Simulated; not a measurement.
# Majority and minority states of MnPt

MnPt, tetragonal, space group P4/mmm (No. 123), with a = 2.830 Å and c = 3.660 Å. An r²SCAN calculation by the program (a plane-wave cutoff of 500 eV and 14 × 14 × 12 k-points); the density of states was taken on 20 × 20 × 16 k-points. Moments: Pt 0.4 μB and Mn 4.0 μB, all in one direction; whether another order lies lower isn't shown here.

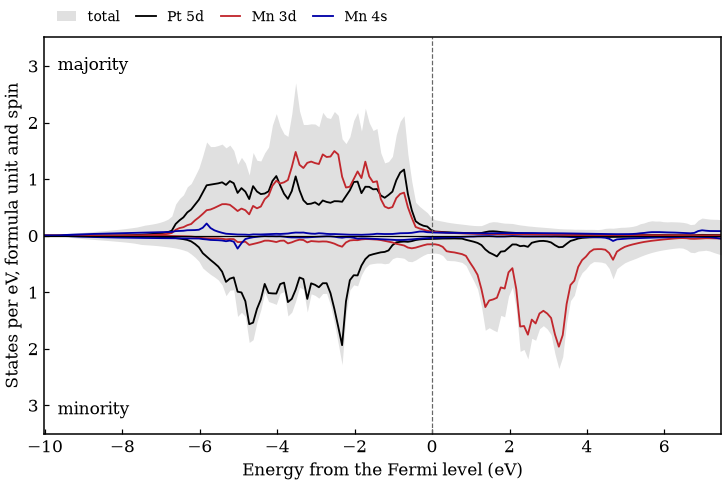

The net spin moment, the surplus of filled majority states, is 4.43 μB per formula unit. At the Fermi level the two spins have 0.31 (majority) and 0.31 (minority) states per eV and formula unit. Averaged over filled and empty states, the Mn 3d states of the two spins are centred at −3.0 and 2.1 eV, an exchange splitting of 5.1 eV. r²SCAN tends to exaggerate moments in metals, and gives one to some in which none is measured.

Spin–orbit coupling is left out; with Pt it would split and shift some states.

Measured cost: 14 s on 4 threads of AMD EPYC 9R45 (Zen 5), shared host (SCF, bands and DOS, r2SCAN, spin-polarised, MnPt, 2 atoms, k-mesh 14×14×12, cutoff 500 eV, dense mesh 20×20×16).
